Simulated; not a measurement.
**Ga₂HF (triplet): geometry optimisation**

Aim: relax a generated start of Ga₂HF (triplet) and see which bonds hold.

Computed with an electronic-structure code, Gaussian basis. Level: UKS PBE0/def2-TZVP.

## (1) The starting structure

4 atoms, charge 0, spin multiplicity 3.

Atoms are counted from 1 here; the program's logs count them from 0.

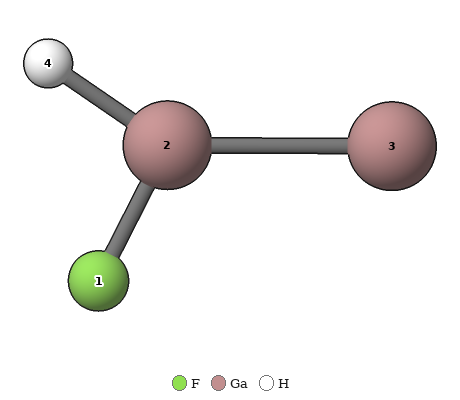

Start geometry, drawn with fluorine green, gallium pink, hydrogen white; atoms are numbered from 1 in the order of the file.

The start was built by rule and, where that kept it together, relaxed with GFN2-xTB. Sticks and bond lists go by distance. No spin-orbit coupling is included. 

## (2) Relaxation

in.yaml reads:

```yaml
crystal:
  periodic: [false, false, false]
  atoms:
    - {symbol: F, position_ang: [-2.358490, -0.245168, -0.004321]}
    - {symbol: Ga, position_ang: [-0.810418, 0.715786, 0.001363]}
    - {symbol: Ga, position_ang: [1.475029, -0.682081, -0.000271]}
    - {symbol: H, position_ang: [-1.519049, 2.289648, 0.005928]}
basis:
  gaussian: {orbitals: def2-TZVP}
magnetization: {spin_polarized: true, initial_magnetization: 2}
hamiltonian: {xc: pbe0}
relax: {f_tol: 0.004, max_steps: 80}
```

Launch:

```console
> dft run in.yaml --threads 1 --pin off --events-out ev --progress --plain --max-ram 2176MiB
```

What it wrote:

```text
Functional definition: PBE0
  name "PBE0"
  cite "Adamo & Barone, J. Chem. Phys. 110, 6158 (1999) doi:10.1063/1.478522"
  cite "Perdew, Burke & Ernzerhof, Phys. Rev. Lett. 77, 3865 (1996) doi:10.1103/PhysRevLett.77.3865"
  parent pbe
  parameter a = 0.25
  parameter kappa = 0.804
  parameter beta = 0.06672455060314922
  exchange = (1 - a)*pbe_x(kappa = kappa, mu = beta*pi^2/3) + a*exact_x
  correlation = pbe_c(beta = beta)
944 factors; integrals over basis functions are off by at most 2.9e-4 eV
mean field evaluation 1: about -107469.3606 eV, gradient 3.3e1 eV
mean field evaluation 2: about -107343.9272 eV, gradient 1.6e2 eV
mean field evaluation 4: about -107473.0116 eV, gradient 9.8e0 eV
mean field evaluation 8: about -107473.2357 eV, gradient 2.7e-1 eV
mean field evaluation 16: about -107473.2370 eV, gradient 6.8e-4 eV
mean field -107473.23703056 eV, -3949.5686128967 hartree, gradient 9.5e-6 eV, S^2 2.010401; 1 other end points of the search recorded, 0 dependent functions left out
the calculation of the forces begins
reference -107473.23705996 eV, -3949.5686139768 hartree; 37, 35 occupied and 96, 98 virtual orbitals, 944 factors
relax step   1: F+E_penalty+E_count = -107473.23703056 eV  Δ(F+E_penalty+E_count) = +0.000e0 eV  max|allowed force component| = 1.501e0 eV/Å  Δτ_max = 0.0000 Å  (51 SCF iters, accepted)
these checks for a lower state are left out or cut short: starts, cluster_reference, orbital_swaps, neighbouring_geometries, increment
944 factors; integrals over basis functions are off by at most 4.4e-4 eV
mean field evaluation 32: about -107473.3696 eV, gradient 6.6e0 eV
mean field -107473.56806446 eV, -3949.5807781682 hartree, gradient 1.9e-5 eV, S^2 2.006805; 0 other end points of the search recorded, 0 dependent functions left out
the calculation of the forces begins
reference -107473.56809425 eV, -3949.5807792627 hartree; 37, 35 occupied and 96, 98 virtual orbitals, 944 factors
relax step   2: F+E_penalty+E_count = -107473.56806446 eV  Δ(F+E_penalty+E_count) = -3.310e-1 eV  max|allowed force component| = 8.188e-1 eV/Å  Δτ_max = 0.1947 Å  (41 SCF iters, accepted)
these checks for a lower state are left out or cut short: starts, cluster_reference, orbital_swaps, neighbouring_geometries, increment
944 factors; integrals over basis functions are off by at most 5.1e-4 eV
mean field -107473.63414747 eV, -3949.5832066739 hartree, gradient 2.1e-5 eV, S^2 2.005722; 0 other end points of the search recorded, 0 dependent functions left out
the calculation of the forces begins
reference -107473.63417707 eV, -3949.5832077617 hartree; 37, 35 occupied and 96, 98 virtual orbitals, 944 factors
relax step   3: F+E_penalty+E_count = -107473.63414747 eV  Δ(F+E_penalty+E_count) = -6.608e-2 eV  max|allowed force component| = 5.484e-1 eV/Å  Δτ_max = 0.1412 Å  (39 SCF iters, accepted)
these checks for a lower state are left out or cut short: starts, cluster_reference, orbital_swaps, neighbouring_geometries, increment
944 factors; integrals over basis functions are off by at most 5.0e-4 eV
mean field -107473.64748134 eV, -3949.5836966845 hartree, gradient 1.6e-5 eV, S^2 2.005811; 0 other end points of the search recorded, 0 dependent functions left out
the calculation of the forces begins
reference -107473.64751100 eV, -3949.5836977745 hartree; 37, 35 occupied and 96, 98 virtual orbitals, 944 factors
relax step   4: F+E_penalty+E_count = -107473.64748134 eV  Δ(F+E_penalty+E_count) = -1.333e-2 eV  max|allowed force component| = 1.019e-1 eV/Å  Δτ_max = 0.0307 Å  (42 SCF iters, accepted)
these checks for a lower state are left out or cut short: starts, cluster_reference, orbital_swaps, neighbouring_geometries, increment
944 factors; integrals over basis functions are off by at most 5.0e-4 eV
mean field evaluation 64: about -107473.6483 eV, gradient 1.4e-5 eV
mean field -107473.64834451 eV, -3949.5837284055 hartree, gradient 1.5e-5 eV, S^2 2.005826; 0 other end points of the search recorded, 0 dependent functions left out
the calculation of the forces begins
reference -107473.64837412 eV, -3949.5837294936 hartree; 37, 35 occupied and 96, 98 virtual orbitals, 944 factors
relax step   5: F+E_penalty+E_count = -107473.64834451 eV  Δ(F+E_penalty+E_count) = -8.632e-4 eV  max|allowed force component| = 6.617e-2 eV/Å  Δτ_max = 0.0311 Å  (42 SCF iters, accepted)
these checks for a lower state are left out or cut short: starts, cluster_reference, orbital_swaps, neighbouring_geometries, increment
944 factors; integrals over basis functions are off by at most 5.0e-4 eV
mean field -107473.64849109 eV, -3949.5837337922 hartree, gradient 1.7e-5 eV, S^2 2.005837; 0 other end points of the search recorded, 0 dependent functions left out
the calculation of the forces begins
reference -107473.64852071 eV, -3949.5837348807 hartree; 37, 35 occupied and 96, 98 virtual orbitals, 944 factors
relax step   6: F+E_penalty+E_count = -107473.64849109 eV  Δ(F+E_penalty+E_count) = -1.466e-4 eV  max|allowed force component| = 3.827e-3 eV/Å  Δτ_max = 0.0034 Å  (34 SCF iters, accepted)
944 factors; integrals over basis functions are off by at most 5.0e-4 eV
mean field evaluation 96: about -107473.3058 eV, gradient 2.4e0 eV
mean field -107473.64849109 eV, -3949.5837337922 hartree, gradient 1.7e-5 eV, S^2 2.005837; 2 other end points of the search recorded, 0 dependent functions left out
the calculation of the forces begins
reference -107473.64852071 eV, -3949.5837348807 hartree; 37, 35 occupied and 96, 98 virtual orbitals, 944 factors
Total energy: -107473.64852071 eV, -3949.5837348807 hartree
Atom 0 at    -2.307000    -0.416363    -0.004855 Å, force    -0.000318     0.000973     0.000003 eV/Å
Atom 1 at    -0.946156     0.707522     0.001136 Å, force     0.001169    -0.003827    -0.000012 eV/Å
Atom 2 at     1.246812    -0.464613     0.000169 Å, force     0.000834    -0.000470    -0.000000 eV/Å
Atom 3 at    -1.206584     2.251639     0.006249 Å, force    -0.001685     0.003324     0.000009 eV/Å
Dipole moment:     0.559773     0.135272     0.001300 e Å
```

Wall time 41 s (1 thread of Intel Xeon 6975P-C, shared host); peak memory 0.41 GiB.

Along the way:

| step | energy from step 1 (eV) | largest force component (eV/Å) |
| --- | --- | --- |
| 1 | 0.0000 | 1.5013 |
| 2 | -0.3310 | 0.8188 |
| 3 | -0.3971 | 0.5484 |
| 4 | -0.4105 | 0.1019 |
| 5 | -0.4113 | 0.0662 |
| 6 | -0.4115 | 0.0038 |

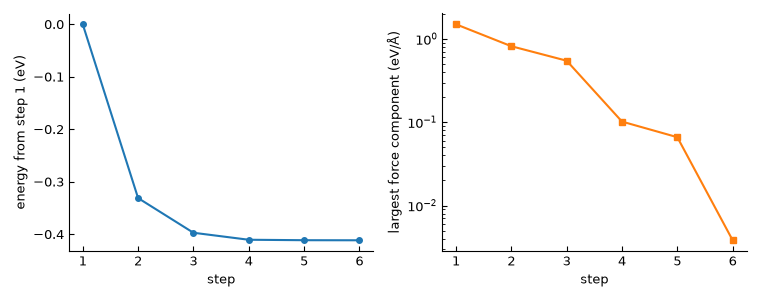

Energy and largest force along the relaxation.

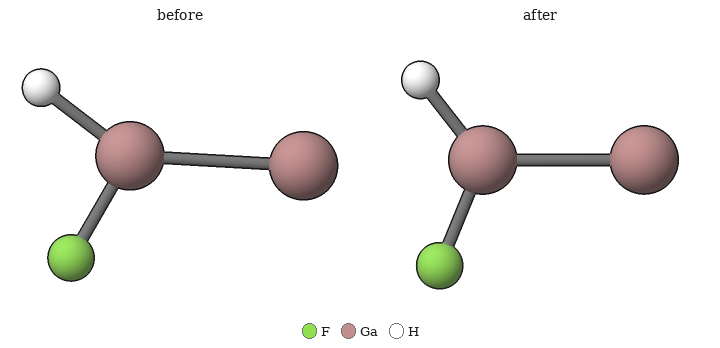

The geometry before (left) and after (right).

Close pairs (by a distance rule), those that changed most:

| bond | before (Å) | after (Å) | change (Å) |
| --- | --- | --- | --- |
| Ga2–Ga3 | 2.679 | 2.487 | -0.192 |
| Ga2–H4 | 1.726 | 1.566 | -0.160 |
| F1–Ga2 | 1.822 | 1.765 | -0.057 |

Mulliken charges at the end point, from the report:

| atom | value (e) |
| --- | --- |
| F1 | -0.39 |
| Ga2 | 0.39 |
| Ga3 | 0.04 |
| H4 | -0.04 |

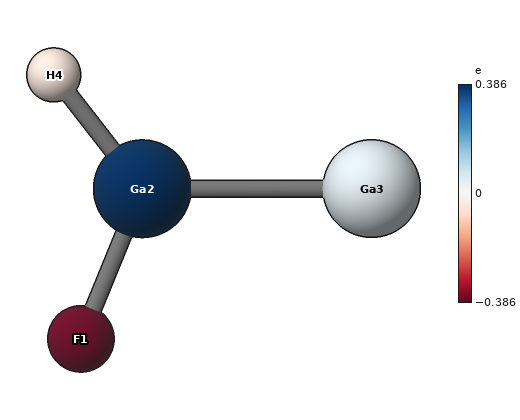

Mulliken charges at the end point, from the report, as colours on the atoms.

At the end: Bond lengths: F1–Ga2 1.765 Å, Ga2–Ga3 2.487 Å, Ga2–H4 1.566 Å. Angles: F1–Ga2–Ga3 112.3°, F1–Ga2–H4 120.0°, Ga3–Ga2–H4 127.7°.

## (3) Results

```
                  quantity            value
                     steps                6
             energy gained         0.411 eV
shift from the start (rms)          0.249 Å
              total energy  -107473.6485 eV
             dipole moment           2.77 D
                      ⟨S²⟩            2.006
```

In words: The bonds of the start are those of the end. Ga2–Ga3 went from 2.679 to 2.487 Å. No vibrations were run, so this is a stationary point, not a proven minimum, and this spin need not be the ground state's.
